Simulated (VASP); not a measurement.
# Electron bands of RbBr

RbBr (space group Fm3̄m, No. 225); a = 6.877 Å. These bands were calculated in VASP with the LDA functional and spin–orbit coupling (a plane-wave cutoff of 350 eV and 6 × 6 × 6 k-points). Dots are the computed points. Zero is the top of the valence band.

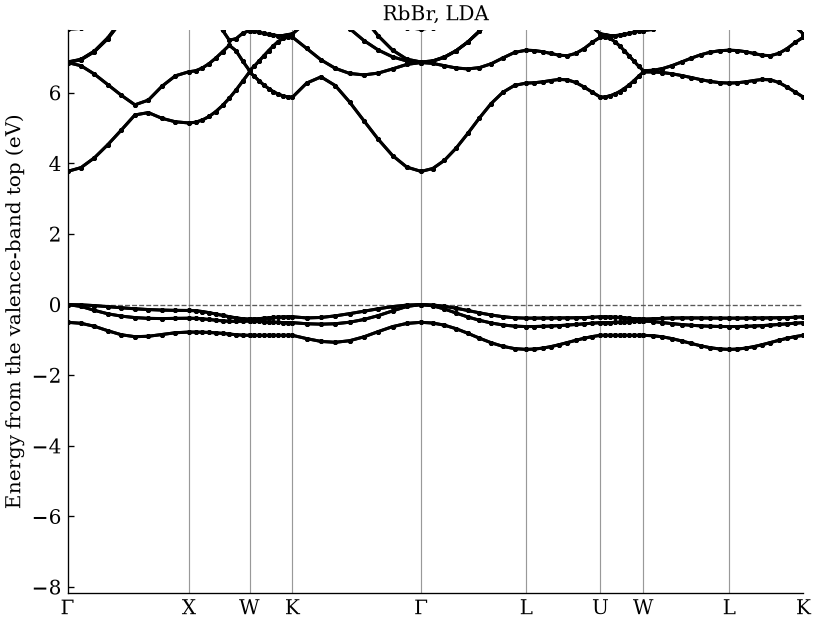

Both band edges lie at Γ on this path. The gap is 3.77 eV and direct on this path, to within 0.01 eV. The uppermost set of filled bands, three in number, spans 1.3 eV on these lines. LDA as a rule gives too small a gap, so the measured one is probably larger.

| point | highest filled (eV) | lowest empty (eV) | difference (eV) |
| --- | --- | --- | --- |
| Γ | 0.00 | 3.77 | 3.77 |
| X | −0.17 | 5.14 | 5.31 |
| W | −0.41 | 6.59 | 7.00 |
| K | −0.35 | 5.87 | 6.22 |
| L | −0.38 | 6.27 | 6.66 |
| U | −0.35 | 5.87 | 6.22 |

Run time: 43 s on 4 MPI ranks of Intel Xeon 6975P-C (Granite Rapids), shared host (VASP, SCF and bands, LDA, spin-orbit, RbBr, 2 atoms, k-mesh 6×6×6, cutoff 350 eV).
